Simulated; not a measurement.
# MgO (Periclase, Fm-3m): modes against biaxial strain in the (111) plane, part 3 of 3

Wanted: the shifts of the zone-centre modes of MgO (Periclase, Fm-3m) with strain.

DFT LDA, scalar-relativistic, plane waves, PAW; PAW set soft_1.

So far, highest optical mode at the zone centre (no LO-TO term) (cm⁻¹): step 4 (modes at rest) 407; step 6 (strain 4 %) 345.

The database entry behind the starting cell differs from later determinations by our own check (about 0.1 % long), so it need not match the best structure at ambient conditions.

### Step 8. Zone-centre modes of the member: biaxial strain of -4 % in the (111) plane

The zone-centre modes follow for biaxial strain of -4 % in the (111) plane, with the response to a field.

The input, input.yaml:

```yaml
crystal:
  lattice:
    - [0.0761749857, 2.073285068, 2.073285068]
    - [2.073285068, 0.0761749857, 2.073285068]
    - [2.073285068, 2.073285068, 0.0761749857]
  atoms:
    - { symbol: O, position: [0.5, 0.5, 0.5] }
    - { symbol: Mg, position: [0.0, 0.0, 0.0] }
kpoints:
  mp_grid: { grid: [12, 12, 12] }
hamiltonian:
  xc: lda
  pseudopotentials: { kind: paw, paw: { folder: soft_1 }, xc_functional: pbe }
scf:
  occupations: { method: fixed }
output:
  eigenvalues: true
phonons:
  method: dfpt
  dielectric: true
  rigid_motions: translations
```

Launch:

```sh
$ dft run input.yaml --threads 4 --pin off --max-ram 10240MiB --backend cpu --events-out ev --progress --plain --runs-dir out
```

Numbers of over 12 decimals in the logs are rounded to 6 here.

Output:

```text
[...]
Crystal: 2 atoms, lattice volume = 16.842 Å³
Basis set: ecut = 420 eV, 333 PW (Γ), exchange–correlation on 40×40×40 points (8 copies of the dense FFT grid, shifted against one another)
Bands: 12, of which v1, the nominal top of the filled ones, is band 8 counted from 1 (7 counted from 0)
Symmetry: 12 space group operations
k-points: 476 of 1728 (irreducible under 2 space group operations, time reversal used)
[...]
optical modes at Γ + LO–TO along q̂ = [1.0000, 0.0000, 0.0000]:
      ω (cm⁻¹)  modes    IR ((D/Å)²/amu)
[...]
optical modes at Γ + LO–TO along q̂ = [0.0000, 1.0000, 0.0000]:
      ω (cm⁻¹)  modes    IR ((D/Å)²/amu)
[...]
765.01      1             9.0363
  optical modes at Γ + LO–TO along q̂ = [0.0000, 0.0000, 1.0000]:
      ω (cm⁻¹)  modes    IR ((D/Å)²/amu)
        464.82      1             8.8883
        472.27      1             9.1549
        765.01      1             9.0363
[key lines of the parts left out:]
SCF converged after 8 iterations
Free energy (F): -2459.979498 eV
Fermi energy:    9.214845 eV
```

It took 8.3 s on 4 threads of Arm Neoverse V2, shared host; peak memory 0.5 GiB.

This step gave:

| Property | Result |
| --- | --- |
| sum-rule residual before enforcement | 4.58e-5 eV/Å² |
| miss of the charge sum rule | 6.76e-6 e |
| highest optical mode at the zone centre (no LO-TO term) | 476.2 cm⁻¹ |
| lowest optical zone-centre mode | 464.8 cm⁻¹ |
| mean high-frequency dielectric constant | 3.128 |
| largest Born charge (third of the trace) | -1.943 e |
| mean static dielectric constant | 8.333 |
| top of the zone-centre spectrum with the field | 765.0 cm⁻¹ |

Without the LO-TO term. Patterns of degenerate modes are one choice out of their space. The modes at Γ (shares of kinetic energy by element, %):

```tsv
mode	frequency (cm⁻¹)	symmetry	O %	Mg %
1	0.0	acoustic	40	60
2	0.0	acoustic	40	60
3	0.0	acoustic	40	60
4	464.8	Eu	60	40
5	464.8	Eu	60	40
6	476.2	A2u	60	40
```

Transverse modes. Lines of the infrared spectrum (strongest = 100):

```tsv
position (cm⁻¹)	label	relative intensity
465	Eu	100
476	A2u	52
```

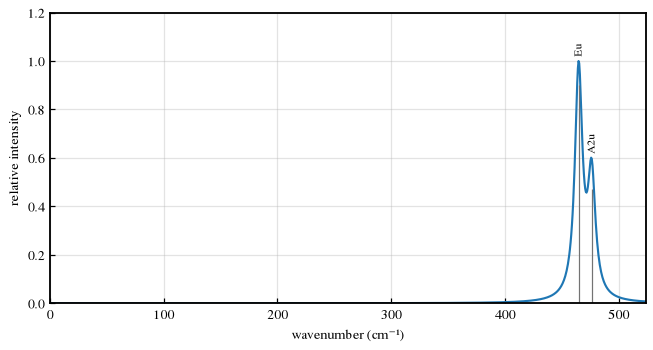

The infrared spectrum, broadened with Lorentzians of width 8 cm⁻¹; bars mark the lines.

Without the LO-TO term the lowest optical mode is real, 465 cm⁻¹, and the highest lies at 476.2 cm⁻¹.

For the highest optical mode at the zone centre (no LO-TO term), step 4 gave 407 cm⁻¹; this run, with strain -4 %, gives 476 cm⁻¹ (+17 %).

### Step 9. The series together

The members are set side by side, also those not shown above.

Stress is positive in compression; energies are extrapolated to zero smearing, and E0 is that at rest; the axis is the normal of the plane; the edges not held and the atoms are relaxed in each cell. State of the crystal along the series:

```tsv
strain (%)	in-plane stress (GPa)	free strain along [111] (%)	E - E0 (meV/atom)	gap on mesh (eV)	ε∞ along the axis	ε∞ across the axis, mean	ε0 along the axis	ε0 across the axis, mean	largest Born charge in size, a third of the trace (e)
-4	19.84	1.492	41.41	5.504	3.19	3.097	8.385	8.307	1.943
-3	14.27	1.117	22.74	5.396	3.185	3.116	8.688	8.617	1.949
-2	9.117	0.7431	9.853	5.28	3.182	3.137	9.023	8.965	1.955
-1	4.37	0.3699	2.385	5.157	3.181	3.159	9.394	9.358	1.961
0	-0.009545	0	0	5.029	3.183	3.183	9.804	9.804	1.968
1	-4.033	-0.3765	2.286	4.794	3.188	3.208	10.26	10.31	1.975
2	-7.738	-0.7526	8.998	4.563	3.195	3.235	10.76	10.89	1.982
3	-11.14	-1.133	19.79	4.337	3.205	3.264	11.32	11.55	1.99
4	-14.26	-1.519	34.38	4.116	3.218	3.294	11.95	12.32	1.997
```

Without the LO-TO term; optical modes are counted from below at rest and tracked from member to member by their patterns, and modes that stay within 0.3 cm⁻¹ of each other stand once; labels, where given, are those at rest; the edges not held and the atoms are relaxed in each cell. Optical modes along the series:

```tsv
strain (%)	optical mode 1 T1u, singlet (cm⁻¹)	optical mode 2 T1u, doublet (cm⁻¹)
-4	476.2	464.8
-3	458.4	450.8
-2	440.9	436.5
-1	423.8	421.9
0	407.1	407.1
1	390.7	392
2	374.7	376.7
3	359	361.1
4	343.6	345.3
```

Value and slope at zero strain of a cubic (a lower polynomial where under five rows exist) through the rows within 2 % of rest. Slopes at rest:

```tsv
mode	frequency (cm⁻¹)	shift per percent of strain (cm⁻¹)	shift per GPa of compressive stress (cm⁻¹)
optical mode 1 T1u, singlet	407.1	-16.55	3.94
optical mode 2 T1u, doublet	407.1	-14.95	3.56
```

### Step 10. Outcome

| Property | Result |
| --- | --- |
| members | 9 |
| highest optical mode at the zone centre (no LO-TO term), at rest | 407.1 cm⁻¹ |
| biaxial modulus in the (111) plane | 420 GPa |
| optical mode 1 T1u, singlet, shift per percent | -16.55 cm⁻¹ |
| optical mode 2 T1u, doublet, shift per percent | -14.95 cm⁻¹ |

In words: The stress changes by 4.20 GPa for each percent, a biaxial modulus of 420 GPa in the (111) plane. For each percent the free edge responds with -0.37 %. The strain lowers the symmetry: the level at 407.1 cm⁻¹ splits, into 476.2 and 464.8 cm⁻¹ at -4 %. The fastest shift in the table of slopes is -16.6 cm⁻¹ for each percent (optical mode 1 T1u, singlet), or 3.9 cm⁻¹ for each GPa of compressive stress. For small strain, the measured shift of a line that Raman or infrared light can see, divided by its slope, estimates the stress, if the state of stress is of this kind. For infrared-active modes these slopes hold for the transverse lines; longitudinal ones carry the field and shift otherwise. These are harmonic frequencies at zero temperature: anharmonic shifts, linewidths and thermal expansion are left out. The PAW files were made for PBE; the program adapts parts of them to the functional of the run, but their partial waves stay those of PBE, an approximation that was not tested in this session. Only the zone centre was solved, so an instability at another wavevector cannot show here.

[Logs are printed without paths, hosts, clocks, repeated set-up lines and the standing remarks that a program may print on its own settings, such as how far it seeks lower states.]

[Hosts, paths, dates, database ids (printed as entryN), source tags and the programs' standing remarks are cut or masked in the printed files.]
